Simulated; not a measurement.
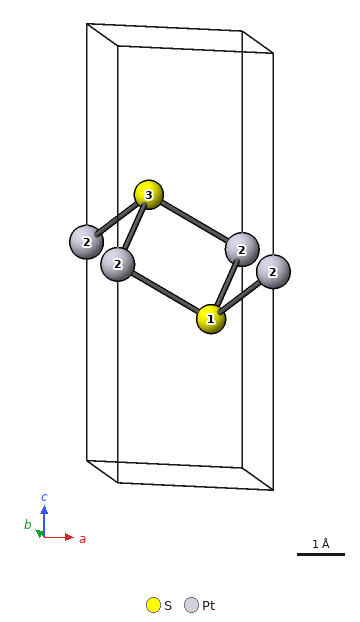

Fig. 1: The structure as given in the input (ball-and-stick view of the cell of the calculation, with the vacuum cut short, seen slightly off an axis; atoms are numbered from 1 in the order of the input). An atom can appear more than once, as a periodic image.

## Single-point calculation of PtS$_{2}$

- system: PtS$_{2}$ (slab, 3 atoms in the cell)
- method: DFT, PBE, dispersion d3bj, plane waves, PAW, PAW set soft_1, Ueff = 6 eV on Pt d, no spin polarisation

The structure derives from an entry of the Crystallography Open Database. Figures and captions count atoms from 1; the log counts them from 0 in places.

### What the program printed
```
S: projections on atomic orbitals take those of the free atom [Ne] 3s2 3p4, of charge +0.00 (hamiltonian.pseudopotentials.projection_atoms); the dataset's partial waves leave at most 1.5e-7 of an orbital's norm unspanned inside its sphere
Pt: projections on atomic orbitals take those of the free atom [Kr 4d10 4f14] 5s2 5p6 5d9 6s1, of charge +0.00 (hamiltonian.pseudopotentials.projection_atoms); the dataset's partial waves leave at most 9.1e-5 of an orbital's norm unspanned inside its sphere
scf.n_extra_bands = 4 over 15 filled bands (N_el = 30.0): the run solves 19 bands
Engine: dft, aarch64-unknown-linux-gnu
Pseudopotentials: kind: paw
Pseudopotential: S, paw, valence charge 6, recommended cutoff 420 eV (normal), [file]
Pseudopotential: Pt, paw, valence charge 18, recommended cutoff 420 eV (normal), [file]
Functional definition: PBE
  parameter kappa = 0.804
  parameter beta = 0.06672455060314922
  exchange = pbe_x(kappa = kappa, mu = beta*pi^2/3)
  correlation = pbe_c(beta = beta)
Crystal: 3 atoms, lattice volume = 195.338 Å³
Basis set: ecut = 420 eV, 3775 PW (Γ), exchange–correlation on 48×48×250 points (8 copies of the dense FFT grid, shifted against one another)
Bands: 19, of which v1, the nominal top of the filled ones, is band 15 counted from 1 (14 counted from 0)
Symmetry: 6 space group operations
k-points: 12 of 81 (time reversal used)
Non-local potential: S, projectors of the file, l = 0: 2, l = 1: 2, l = 2: 1
Non-local potential: Pt, projectors of the file, l = 0: 3, l = 1: 2, l = 2: 2, l = 3: 1
PAW form: soft (Blöchl's): semilocal exchange-correlation on the pseudo side does not see the compensation charge
PAW one-centre angular grid: S, 110 points (default); XC on 64 Gauss nodes
PAW one-centre angular grid: Pt, 590 points (default); XC on 64 Gauss nodes
Initial density: superposition of atomic densities (neutral atoms: chi_scale 0, normalization atom)
Initial wavefunctions: pseudopotential atomic-orbital guess
Functional: x = pbe(κ = 0.804, μ = 0.2195149727645171), c = pbe(β = 0.06672455060314922)
SCF iter   1: F=—  HF=-14332.104349 eV  |F-HF|=—  |Δ(HF+E_count)|=         —  Δρ=5.49e-2  dr2=7.22e0  ethr=3.10e-3  p=0.000 e·Å  D=1.39e-6 V/Å  ΔV_dip=-0.00 eV  dr2_dipole=2.92e-7  V_vac-E_F(+/−)=4.80/4.80 eV  ⟨swp⟩=9.7  Hψ=1611  notcnv=0
efield: sawtooth ramp at fractional position 0.7715 (placed from the atoms, in the widest stretch of the axis that holds none; the zero of the levels goes with the place), width 0.0400; the density the first Hamiltonian is built on has a dipole p = 0.000 e·Å; the dipole correction subtracts the counter field D = 1.39e-6 V/Å, which shifts the + side's vacuum level by -0.00 eV against the − side's; the planar-averaged density in the ramp window peaks in size at 4.6e-6 e/Å³
preconditioner: auto → none  [insulator: Δε(μ)=1.784 eV  Ē_g=9.238 eV  σ=0.050 eV  W_gap=1.00  n_scr=10 (ndim 8)  ℏωp=12.5 eV  f_vac=0.665  D(μ)=0.00/eV (n_scr^D=0)  ε∞_Penn≈2.8]
SCF iter   2: F=—  HF=-14333.579923 eV  |F-HF|=—  |Δ(HF+E_count)|=    1.48e0  Δρ=5.19e-2  dr2=1.08e1  ethr=3.10e-3  p=0.000 e·Å  D=3.69e-4 V/Å  ΔV_dip=-0.01 eV  dr2_dipole=1.40e-5  V_vac-E_F(+/−)=6.78/6.79 eV  ⟨swp⟩=4.6  Hψ=778  notcnv=0
SCF iter   3: F=—  HF=-14331.399899 eV  |F-HF|=—  |Δ(HF+E_count)|=    2.18e0  Δρ=1.57e-2  dr2=1.85e-1  ethr=3.10e-3  p=-0.001 e·Å  D=-6.09e-4 V/Å  ΔV_dip=0.01 eV  dr2_dipole=2.20e-5  V_vac-E_F(+/−)=5.51/5.50 eV  ⟨swp⟩=4.0  Hψ=669  notcnv=0
SCF iter   4: F=—  HF=-14331.575914 eV  |F-HF|=—  |Δ(HF+E_count)|=   1.76e-1  Δρ=5.09e-3  dr2=6.57e-2  ethr=6.16e-4  p=0.007 e·Å  D=6.77e-3 V/Å  ΔV_dip=-0.12 eV  dr2_dipole=2.46e-3  V_vac-E_F(+/−)=5.53/5.65 eV  ⟨swp⟩=3.2  Hψ=439  notcnv=0  defer=1
SCF iter   5: F=—  HF=-14331.584301 eV  |F-HF|=—  |Δ(HF+E_count)|=   8.39e-3  Δρ=2.89e-3  dr2=1.16e-1  ethr=2.19e-4  p=-0.024 e·Å  D=-2.24e-2 V/Å  ΔV_dip=0.40 eV  dr2_dipole=2.71e-2  V_vac-E_F(+/−)=5.67/5.27 eV  ⟨swp⟩=3.9  Hψ=527  notcnv=0
SCF iter   6: F=—  HF=-14331.570294 eV  |F-HF|=—  |Δ(HF+E_count)|=   1.40e-2  Δρ=1.04e-3  dr2=2.23e-3  ethr=2.19e-4  p=0.001 e·Å  D=5.91e-4 V/Å  ΔV_dip=-0.01 eV  dr2_dipole=8.92e-6  V_vac-E_F(+/−)=5.47/5.48 eV  ⟨swp⟩=3.6  Hψ=440  notcnv=0
SCF iter   7: F=—  HF=-14331.569834 eV  |F-HF|=—  |Δ(HF+E_count)|=   4.60e-4  Δρ=4.92e-4  dr2=9.58e-4  ethr=7.43e-6  p=0.001 e·Å  D=8.87e-4 V/Å  ΔV_dip=-0.02 eV  dr2_dipole=1.56e-5  V_vac-E_F(+/−)=5.51/5.52 eV  ⟨swp⟩=2.4  Hψ=442  notcnv=0
SCF iter   8: F=—  HF=-14331.569702 eV  |F-HF|=—  |Δ(HF+E_count)|=   1.32e-4  Δρ=1.96e-4  dr2=1.23e-4  ethr=3.19e-6  p=0.000 e·Å  D=1.42e-4 V/Å  ΔV_dip=-0.00 eV  dr2_dipole=2.08e-6  V_vac-E_F(+/−)=5.50/5.51 eV  ⟨swp⟩=1.0  Hψ=228  notcnv=0
SCF iter   9: F=—  HF=-14331.569697 eV  |F-HF|=—  |Δ(HF+E_count)|=   4.21e-6  Δρ=3.38e-5  dr2=1.93e-6  ethr=4.10e-7  p=0.000 e·Å  D=1.53e-4 V/Å  ΔV_dip=-0.00 eV  dr2_dipole=6.58e-8  V_vac-E_F(+/−)=5.50/5.50 eV  ⟨swp⟩=2.2  Hψ=285  notcnv=0
SCF iter  10: F=—  HF=-14331.569675 eV  |F-HF|=—  |Δ(HF+E_count)|=   2.23e-5  Δρ=9.12e-6  dr2=2.04e-7  ethr=6.44e-9  p=-0.000 e·Å  D=-3.15e-5 V/Å  ΔV_dip=0.00 eV  dr2_dipole=1.37e-8  V_vac-E_F(+/−)=5.50/5.50 eV  ⟨swp⟩=3.6  Hψ=516  notcnv=0
SCF iter  11: F=-14331.569675 eV  HF=-14331.569675 eV  |F-HF|=7.56e-8  |Δ(HF+E_count)|=   1.91e-8  Δρ=4.50e-6  dr2=8.44e-8  ethr=3.33e-10  p=0.000 e·Å  D=1.64e-5 V/Å  ΔV_dip=-0.00 eV  dr2_dipole=3.68e-9  V_vac-E_F(+/−)=5.50/5.50 eV  ⟨swp⟩=9.8  Hψ=1305  notcnv=0
SCF 1 converged in 11 iterations: F = -14331.569675 eV  dr2 = 8.44e-8
  greatest PAW one-centre occupation: 1.000 electrons in one spin orbital (limit 2), on the Pt atom at site 1 (counted from 0), in its partial waves of l = 0
```

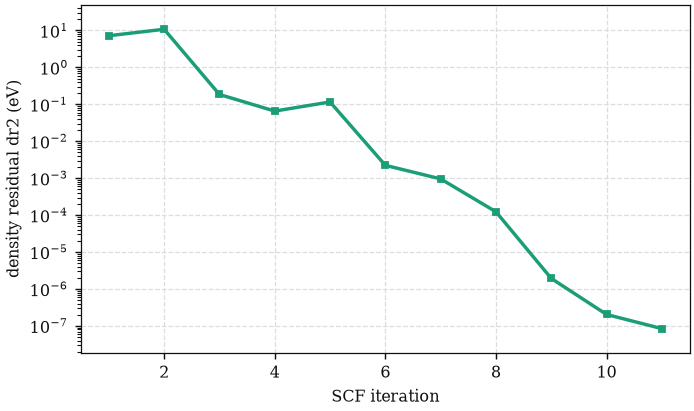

Fig. 2: Convergence of the self-consistent field: density residual dr2 against the SCF iteration. The residual falls almost steadily, with no more than small rises.

```
SCF converged after 11 iterations
Free energy (F): -14331.569675 eV
Harris-Foulkes:  -14331.569675 eV  (|F-HF|=7.56e-8)
Internal energy: -14331.569675 eV  (E = F + TS)
E sigma→0 (E₀):  -14331.569675 eV
Fermi energy:    -0.839418 eV
Dipole field:    D = -0.000066 V/Å  (p = -0.000071 e·Å, saw-weighted, corrected)
Work function:   Φ+ = 5.5010 eV   Φ− = 5.4999 eV
Levels:          The Fermi level and band energies are counted from a zero that moves with the ramp; work functions are not
--- Per-component energies (eV) ---
  E_band       = -681.258561
  E_kinetic    = 804.195588
  E_local      = -17486.011479  (includes V_loc(G=0)·N_el)
  E_nonlocal   = 271.416930
  E_hartree    = 8251.323864
  E_xc         = -409.328247
  E_vxc        = -435.693349  (∫ρ·V_xc dr)
  E_hubbard    = -0.949818  (on-site DFT+U / exact-exchange correction)
  E_vhub       = -1.899656  (the Hubbard potential's part of the band-sum identity)
  E_paw        = -10700.032549  (= ΣΔE_a)
  E_vpaw       = -335.888765  (= ΣTr[D̂ρ^β])
  E_aug_tail   = 0.001107  (compensation charges beyond the density's cutoff)
  E_efield     = 0.000000  (sawtooth field / dipole correction)
  E_vefield    = 0.000000  (∫n·V_field dr)
  E_ewald      = 4938.643995
  E_disp       = -0.829065  (pairwise vdW)
  E_smearing   = -0.000000  (= −TS)
  E_closure    = -0.000000  (closes the sum)
  Σ components = -14331.569675   (vs F -14331.569675, Δ=0.00e0)
DFT+U double counting: amf (around mean field; hamiltonian.hubbard.double_counting)
--- Forces (eV/Å), atoms counted from 1 ---
  atom   1  S     -0.00000000     0.00000000    -0.25542610
  atom   2  Pt    -0.00000000     0.00000000    -0.00005516
  atom   3  S      0.00000000    -0.00000000     0.25542217
  max |Σ_I F_I| component: 5.91e-5 eV/Å
--- Band table (eV; the first three rows and the last of 12) ---
  k-point 0: bands = ["-101.0413", "-55.1568", "-55.1568", "-55.0512", "-15.8654", "-13.5675", "-7.6933", "-7.1979", "-7.1979", "-5.4560", "-5.4560", "-3.2061", "-2.4350", "-1.9999", "-1.9999", "1.6613", "1.6613", "3.6904", "4.0394"]
  k-point 1: bands = ["-101.0413", "-55.1593", "-55.1575", "-55.0509", "-15.7064", "-13.5710", "-7.5637", "-7.2941", "-7.0515", "-5.5835", "-5.5474", "-3.6146", "-2.2166", "-2.0572", "-2.0104", "0.9932", "1.4880", "4.0466", "4.3870"]
  k-point 2: bands = ["-101.0411", "-55.1657", "-55.1591", "-55.0501", "-15.2623", "-13.5922", "-7.5894", "-7.1121", "-6.6377", "-5.8975", "-5.8563", "-4.2652", "-2.3703", "-2.2378", "-1.9926", "0.2896", "1.2857", "4.6106", "4.8308"]
  k-point 11: bands = ["-101.0408", "-55.1719", "-55.1719", "-55.0481", "-13.7400", "-13.7399", "-7.4081", "-7.4081", "-7.2886", "-5.5253", "-5.1190", "-5.1189", "-4.0842", "-3.0295", "-3.0295", "0.6581", "0.6581", "5.0191", "7.1972"]
Occupation matrices written to [file]
```

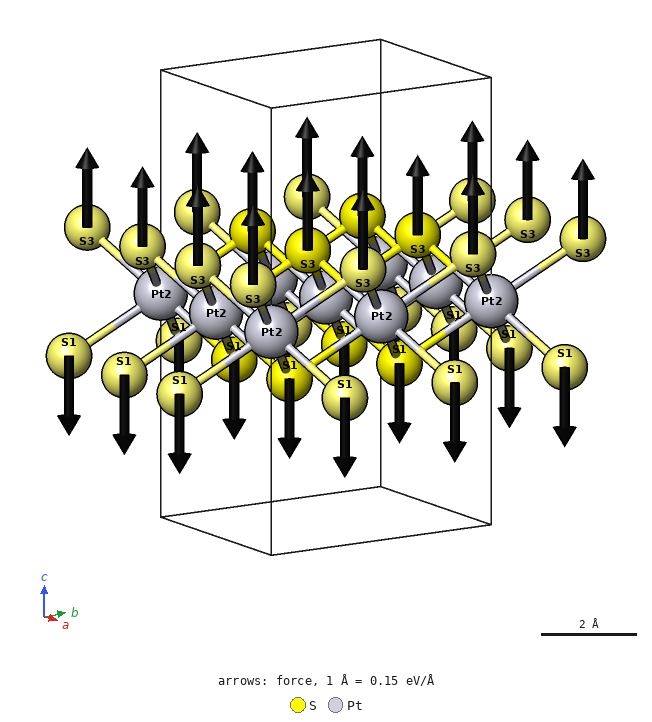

Fig. 3: Forces on the atoms as black arrows (ball-and-stick view of the 2 × 2 repeat of the cell, with the vacuum cut short, seen slightly off an axis; neighbours outside the cell are drawn fainter; atoms are numbered from 1 in the order of the input). The largest act on S1, S3 (0.26 eV/Å). The geometry is not a stationary point of this energy.

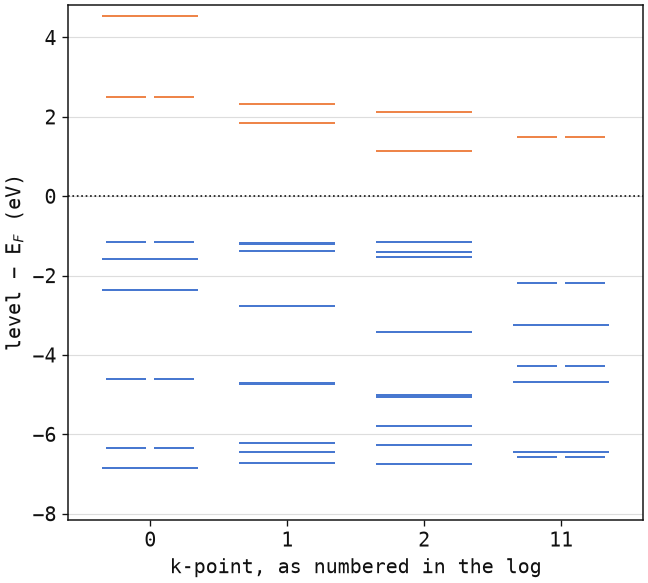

Fig. 4: Kohn–Sham levels near the Fermi level (dotted) at the few k-points that the log prints; levels within 0.02 eV of each other stand side by side. Among these points the highest filled and lowest empty levels are 2.28 eV apart; the gap on the full mesh, 2.26 eV, has an edge at a point that isn't printed.

The run was set up as follows.

### The input
```yaml
crystal:
  lattice:
    - [3.5415277692, 0.0, 0.0]
    - [-1.7707638846, 3.0670530163, 0.0]
    - [0.0, 0.0, 17.9835301295]
  atoms:
    - { symbol: S, position: [0.6666666667, 0.3333333333, 0.2224257402] }
    - { symbol: Pt, position: [0.0, 0.0, 0.2914758686] }
    - { symbol: S, position: [0.3333333333, 0.6666666667, 0.360525997] }
kpoints:
  mp_grid: { grid: [9, 9, 1] }
hamiltonian:
  xc: pbe
  pseudopotentials: { kind: paw, paw: { folder: soft_1 } }
  dispersion: d3bj
  hubbard: { sites: [{ species: Pt, l: d, u_eff: 6.0 }], double_counting: amf }
scf:
  occupations: { method: gaussian, width: 0.05 }
  n_extra_bands: 4
output:
  forces: true
  eigenvalues: true
efield:
  axis: 3
  dipole_correction: true
  ramp_width: 0.04
```

Launch command:
```bash
dft run input.yaml --threads 1 --pin off --max-ram 3072MiB --backend cpu --events-out ev --progress --plain --runs-dir out
```

### Results in brief

- outcome: converged
- electrons treated: 30
- free energy: −14331.5697 eV
- Fermi energy: −0.839 eV
- gap on the k-point mesh: 2.26 eV
- largest force (length of the vector): 0.255 eV/Å
- hardware: 1 thread of Arm Neoverse N1, 98 GiB of memory available, shared host
- wall time: 12 s
- peak memory: 0.34 GiB

### Notes

Settings chosen away from the usual ones: scf.n_extra_bands set to 4; hamiltonian.hubbard set to {"sites": [{"species": "Pt", "l": "d", "u_eff": 6.0}], "double_counting": "amf"}; basis.ecutwfc removed. Spin–orbit coupling is left out, which matters for Pt.
